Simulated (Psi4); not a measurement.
# C3HN (SMILES C#CC#N) at HF/def2-SVPD

Aim: the vertical electron affinity of C3HN at HF/def2-SVPD, from 2 runs. 

The calculation is run with Psi4 1.11.

4 further runs of the same task are left out: 4 set aside as unsound or not needed.

**Experimental background.**

From NIST CCCBDB, for the gas: dipole moment 3.72 D.

The runs below are set against these values where they give the same quantity.

### Step 1. Starting point

C3HN: 5 atoms, total charge 0, spin state singlet. As SMILES, `C#CC#N`. The shape is that of a PBE0-D4/def2-TZVP optimisation.

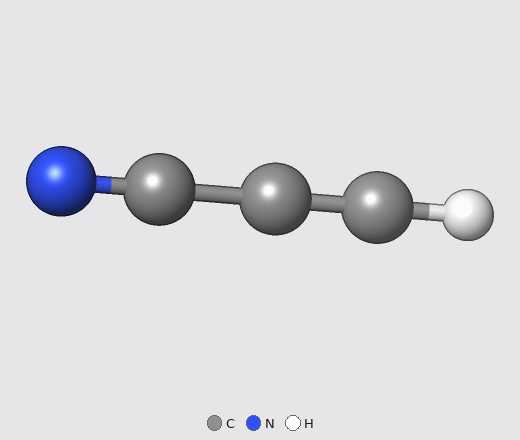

The structure, seen from a chosen angle (carbon grey, nitrogen blue, hydrogen white).

### Step 2. Energy and forces at HF/def2-SVPD

File job.json:

```json
{
  "schema_name": "qcschema_input",
  "schema_version": 1,
  "molecule": {
    "schema_name": "qcschema_molecule",
    "schema_version": 2,
    "symbols": ["C", "C", "C", "N", "H"],
    "geometry": [-0.26040426, 2.36782683, 0.28119125, -0.00056692, 0.13020213, 0.00396842, 0.29763186, -2.41998328, -0.31180481, 0.55009927, -4.57011366, -0.5775003, -0.49246263, 4.35298413, 0.52591078],
    "molecular_charge": 0,
    "molecular_multiplicity": 1,
    "fix_symmetry": "c1",
    "fix_com": true,
    "fix_orientation": true
  },
  "driver": "gradient",
  "model": {
    "method": "scf",
    "basis": "def2-SVPD"
  },
  "keywords": {
    "puream": true,
    "e_convergence": 1e-09,
    "d_convergence": 1e-08,
    "scf_type": "pk",
    "scf_properties": ["WIBERG_LOWDIN_INDICES", "MULLIKEN_CHARGES", "LOWDIN_CHARGES"]
  }
}
```

The run is started by

```
$ psi4 --qcschema job.json -n 1 --memory 1600MB
```

stdout:

```text
[...]
  Running in c1 symmetry.
[...]
  Nuclear repulsion =   77.250015157316142
[...]
  Multiplicity = 1
[...]
  Nalpha       = 13
  Nbeta        = 13
[...]
    Number of basis functions: 88
[...]
   @RHF iter   1:  -168.35963653255666   -1.13185e+00   3.74122e-03 DIIS/ADIIS
[...]
   @RHF iter  11:  -168.41942066087205   -3.83693e-12   3.27432e-09 DIIS
[...]
    Orbital Energies [Eh]
    ---------------------
    Doubly Occupied:
       1A    -15.609222     2A    -11.317589     3A    -11.308863
       4A    -11.303324     5A     -1.238301     6A     -1.087485
       7A     -0.905489     8A     -0.755874     9A     -0.586493
      10A     -0.551965    11A     -0.551965    12A     -0.431648
      13A     -0.431648
[...]
  @RHF Final Energy:  -168.41942066087205
   => Energetics <=
    Nuclear Repulsion Energy =             77.2500151573161418
    One-Electron Energy =                -379.1791415055507741
    Two-Electron Energy =                 133.5097056873625547
    Total Energy =                       -168.4194206608720492
[...]
 Multipole Moments:
 ------------------------------------------------------------------------------------
     Multipole            Electronic (a.u.)      Nuclear  (a.u.)        Total (a.u.)
 ------------------------------------------------------------------------------------
 L = 1.  Multiply by 2.5417464519 to convert [e a0] to [Debye]
 Dipole X            :         -3.7671397            3.5781963           -0.1889434
 Dipole Y            :         28.7840982          -27.1695374            1.6145608
 Dipole Z            :          3.8759874           -3.6764622            0.1995253
 Magnitude           :                                                    1.6377779
[...]
  Mulliken Charges: (a.u.)
   Center  Symbol    Alpha    Beta     Spin     Total
       1     C     3.69858  3.69858  0.00000 -1.39716
       2     C     2.40353  2.40353  0.00000  1.19293
       3     C     2.88294  2.88294  0.00000  0.23413
       4     N     3.57203  3.57203  0.00000 -0.14407
       5     H     0.44292  0.44292  0.00000  0.11417
   Total alpha = 13.00000, Total beta = 13.00000, Total charge = -0.00000
  Lowdin Charges: (a.u.)
   Center  Symbol    Alpha    Beta     Spin     Total
       1     C     2.88565  2.88565  0.00000  0.22871
[...]
  -Total Gradient:
     Atom            X                  Y                   Z
    ------   -----------------  -----------------  -----------------
       1       -0.002966916394     0.026172075923     0.003286746649
       2        0.005936366443    -0.051386744603    -0.006370053187
       3       -0.009282266931     0.078991552240     0.009740860929
       4        0.006320320725    -0.053631215578    -0.006614387039
       5       -0.000007503843    -0.000145667981    -0.000043167352
[...]
```

The result, in JSON:

```text
{
 "driver": "gradient",
 "model": {
  "method": "scf",
  "basis": "def2-SVPD"
 },
 "success": true,
 "return_result": [-0.0029669163939511356, 0.026172075923478325, 0.0032867466485371286, 0.00593636644270128, -0.05138674460343179, -0.006370053186590402, -0.009282266931022881, 0.07899155223975951, 0.00974086092877502, 0.006320320724939377, -0.053631215578040514, -0.006614387038744507, -7.50384257485609e-06, -0.00014566798060683395, -4.3167352000092474e-05],
 "properties": {
  "calcinfo_nbasis": 88,
  "calcinfo_nmo": 88,
  "calcinfo_nalpha": 13,
  "calcinfo_nbeta": 13,
  "calcinfo_natom": 5,
  "nuclear_repulsion_energy": 77.25001515731614,
  "return_energy": -168.41942066087205,
  "return_gradient": [-0.0029669163939511356, 0.026172075923478325, 0.0032867466485371286, 0.00593636644270128, -0.05138674460343179, -0.006370053186590402, -0.009282266931022881, 0.07899155223975951, 0.00974086092877502, 0.006320320724939377, -0.053631215578040514, -0.006614387038744507, -7.50384257485609e-06, -0.00014566798060683395, -4.3167352000092474e-05],
  "scf_one_electron_energy": -379.1791415055508,
  "scf_two_electron_energy": 133.50970568736255,
  "scf_dipole_moment": [-0.1889433876856912, 1.614560796233544, 0.1995252571908961],
  "scf_total_energy": -168.41942066087205,
  "scf_total_gradient": [-0.0029669163939511356, 0.026172075923478325, 0.0032867466485371286, 0.00593636644270128, -0.05138674460343179, -0.006370053186590402, -0.009282266931022881, 0.07899155223975951, 0.00974086092877502, 0.006320320724939377, -0.053631215578040514, -0.006614387038744507, -7.50384257485609e-06, -0.00014566798060683395, -4.3167352000092474e-05],
  "scf_iterations": 11
 }
}
```

Wall time 5.7 s (1 thread of AMD EPYC 7R43 (Zen 3), shared host); peak memory 0.29 GiB.

### Step 3. The doublet anion: a single-point energy at UHF/def2-SVPD

File calc.in:

```
memory 1.6 GB

molecule {
  -1 2
  C     -0.137800     1.253000     0.148800
  C     -0.000300     0.068900     0.002100
  C      0.157500    -1.280600    -0.165000
  N      0.291100    -2.418400    -0.305600
  H     -0.260600     2.303500     0.278300
  units angstrom
  symmetry c1
  no_reorient
  no_com
}

set basis def2-SVPD
set reference uhf
set puream true
set e_convergence 1e-09
set d_convergence 1e-08
set scf_type pk
set maxiter 100

E, wfn = energy('scf', return_wfn=True)
oeprop(wfn, 'WIBERG_LOWDIN_INDICES', 'DIPOLE', 'QUADRUPOLE', title='SCF')
print_variables()
```

The run is started by

```
$ psi4 -i calc.in -o calc.out -n 1
```

calc.out:

```text
[...]
  Running in c1 symmetry.
[...]
  Nuclear repulsion =   77.250015080974151
[...]
  Multiplicity = 2
[...]
  Nalpha       = 14
  Nbeta        = 13
[...]
    Number of basis functions: 88
[...]
   @UHF iter   1:  -168.25075393264353   -1.02297e+00   4.93984e-03 DIIS/ADIIS
[...]
   @UHF iter  25:  -168.36959685566387   -1.15961e-11   9.16098e-09 DIIS
[...]
   @S^2 Observed:                8.020988062E-01
[...]
    Orbital Energies [Eh]
    ---------------------
    Alpha Occupied:
       1A    -15.334068     2A    -11.052760     3A    -11.035681
       4A    -11.026155     5A     -0.991795     6A     -0.831974
       7A     -0.656270     8A     -0.502419     9A     -0.350428
      10A     -0.347929    11A     -0.297590    12A     -0.240592
      13A     -0.183434    14A      0.015833
    Alpha Virtual:
      15A      0.238114    16A      0.278050    17A      0.309912
      18A      0.337241    19A      0.416888    20A      0.435785
      21A      0.439330    22A      0.499279    23A      0.499613
      24A      0.505770    25A      0.514912    26A      0.516019
[...]
  @UHF Final Energy:  -168.36959685566387
   => Energetics <=
    Nuclear Repulsion Energy =             77.2500150809741513
    One-Electron Energy =                -385.8683948466098173
    Two-Electron Energy =                 140.2487829099717942
    Total Energy =                       -168.3695968556638718
  UHF NO Occupations:
  HONO-2 :   12  A 1.9983678
  HONO-1 :   13  A 1.9800106
[...]
 Multipole Moments:
 ------------------------------------------------------------------------------------
     Multipole            Electronic (a.u.)      Nuclear  (a.u.)        Total (a.u.)
 ------------------------------------------------------------------------------------
 L = 1.  Multiply by 2.5417464519 to convert [e a0] to [Debye]
 Dipole X            :         -3.8331088            3.5781964           -0.2549124
 Dipole Y            :         29.2146523          -27.1695374            2.0451150
 Dipole Z            :          3.9413160           -3.6764622            0.2648538
 Magnitude           :                                                    2.0778891
 L = 2.  Multiply by 1.3450342976 to convert [e a0^2] to [Debye ang]
 Quadrupole XX       :        -24.2042913            3.2991565          -20.9051348
 Quadrupole XY       :         29.3744737          -27.7633764            1.6110973
[...]
```

It took 4.2 s on 1 thread of AMD EPYC 7R43 (Zen 3), shared host; peak memory 0.29 GiB.

### Step 4. Outcome

At HF/def2-SVPD:

```
                                         quantity          value
                       singlet C3HN: total energy  -168.41942 Eh
                      singlet C3HN: dipole moment         4.16 D
                        singlet C3HN: HOMO energy      -11.75 eV
                        singlet C3HN: LUMO energy        2.20 eV
                      singlet C3HN: HOMO–LUMO gap       13.95 eV
           singlet C3HN: largest force on an atom     4.120 eV/Å
                      doublet anion: total energy  -168.36960 Eh
doublet anion: HOMO energy (highest over α and β)        0.43 eV
 doublet anion: LUMO energy (lowest over α and β)        6.48 eV
                              doublet anion: ⟨S²⟩          0.802
vertical electron affinity (to the doublet anion)      -1.356 eV
```

The anion lies 1.36 eV (31 kcal/mol) above the neutral: the electron isn't bound at this level, and such a value depends on the basis. Hartree–Fock misses the correlation that binds many anions. The largest force (singlet C3HN) is 4.12 eV/Å: the shape isn't a stationary point for this species at this level. Mulliken charges (singlet C3HN) run from -1.40 on C1 to +1.19 on C2; in a basis this large or diffuse they mean little. At HF/def2-SVPD: Experiment gives 3.72 D for the dipole moment (NIST CCCBDB), so the computed value is 0.44 D (12 %) too high. The HOMO (doublet anion) lies at positive energy, 0.43 eV: the electron is unbound at this level or held by a compact basis; values depend on the basis.
